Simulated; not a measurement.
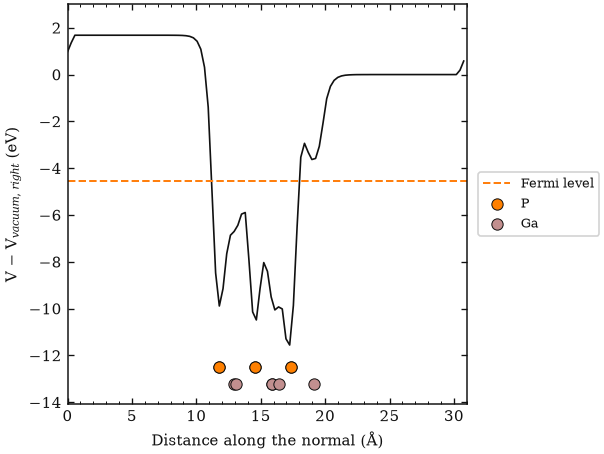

Plane-averaged electrostatic potential energy of an electron across the slab; circles at the bottom mark the heights of the atoms.

System: GaP (slab), 12 atoms in the cell.

```cif
data_structure
_symmetry_space_group_name_H-M 'P 1'
_symmetry_Int_Tables_number 1
_cell_length_a 5.4385
_cell_length_b 5.4385
_cell_length_c 31.0443
_cell_angle_alpha 90.000
_cell_angle_beta 90.000
_cell_angle_gamma 90.000
_cell_volume 918.19
loop_
_atom_site_label
_atom_site_type_symbol
_atom_site_fract_x
_atom_site_fract_y
_atom_site_fract_z
_atom_site_occupancy
P1 P 0.24517 0.25483 0.25728 1
P2 P 0.75483 0.74517 0.25728 1
Ga1 Ga 0.50000 0.00000 0.29672 1
Ga2 Ga 0.00000 0.50000 0.29980 1
P3 P 0.73584 0.23584 0.34740 1
P4 P 0.26416 0.76416 0.34740 1
Ga3 Ga 0.00000 0.00000 0.39068 1
Ga4 Ga 0.50000 0.50000 0.39068 1
P5 P 0.22013 0.27987 0.43736 1
P6 P 0.77987 0.72013 0.43736 1
Ga5 Ga 0.50000 0.00000 0.40851 1
Ga6 Ga 0.00000 0.50000 0.49591 1
```

DFT PBEsol, scalar-relativistic, plane waves, PAW, no spin polarisation, 7×7×1 k mesh, 420 eV cutoff, Gaussian smearing of 0.1 eV.

Q: What is the work function?

A: The work function is 4.54 eV at the right face and 6.22 eV at the left.

Q: How thick are slab and vacuum?

A: The outermost atoms are 7.4 Å apart, which leaves 23.6 Å of vacuum in a cell 31.0 Å high.

The atoms aren't at rest in this cell (largest force 0.8 eV/Å), so the relaxed material can differ.

The PBEsol single point behind this (12 atoms in its input) needed 30 s on 4 threads of Intel Xeon Platinum 8259CL (Skylake/Cascade Lake), with a peak memory of 2 GiB. Launch command: `dft run input.yaml --threads 4 --pin off --max-ram 10240MiB --backend cpu --events-out ev --progress --plain --runs-dir out`. The host was shared, and the program was a development build.
